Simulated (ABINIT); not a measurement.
# Which band structure is which?

TlCl and TlBr in one structure type (Pm3̄m), both computed with PBE in ABINIT. They differ in one element alone, Cl and Br, which stand in one column of the periodic table. Each panel has its zero at its own valence-band top.

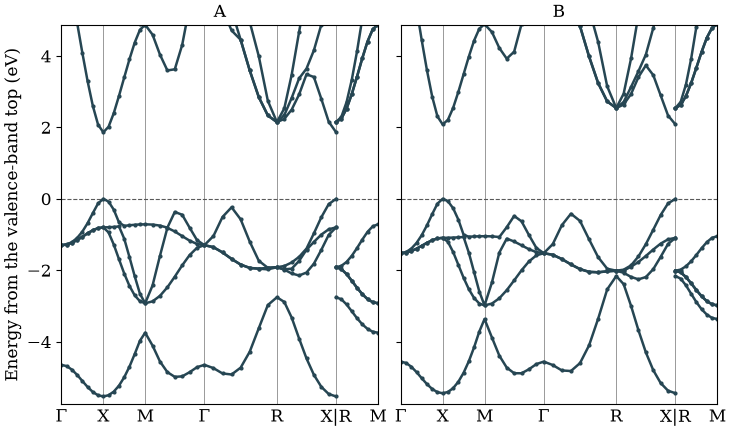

**Which panel shows which compound? The gap falls down the column in these runs.**

A is TlBr and B is TlCl.

```
compound  a (Å)  gap on the path (eV)    kind  valence top  conduction bottom
    TlCl   3.83                  2.08  direct            X                  X
    TlBr   3.98                  1.86  direct            X                  X
```

Both gaps are direct on this path. Spin–orbit coupling is left out, which matters most for the heaviest of them.

Wall times in the study that this comes from, which may hold more runs than are used here (ABINIT, PBE, 2 atoms, cutoff 27 Ha), on shared hosts:

| run | formula | k-mesh | hardware | wall time |
| --- | --- | --- | --- | --- |
| SCF | TlCl | 6×6×6 | 4 MPI ranks of Arm Neoverse V2 | 6.8 s |
| bands | TlCl | – | 4 MPI ranks of Arm Neoverse V2 | 8.2 s |
| SCF | TlBr | 6×6×6 | 4 MPI ranks of Arm Neoverse V1 | 8.5 s |
| bands | TlBr | – | 4 MPI ranks of Arm Neoverse V1 | 10 s |

Each time is that of one step. Some steps read the files of earlier runs, which need not all be listed here.
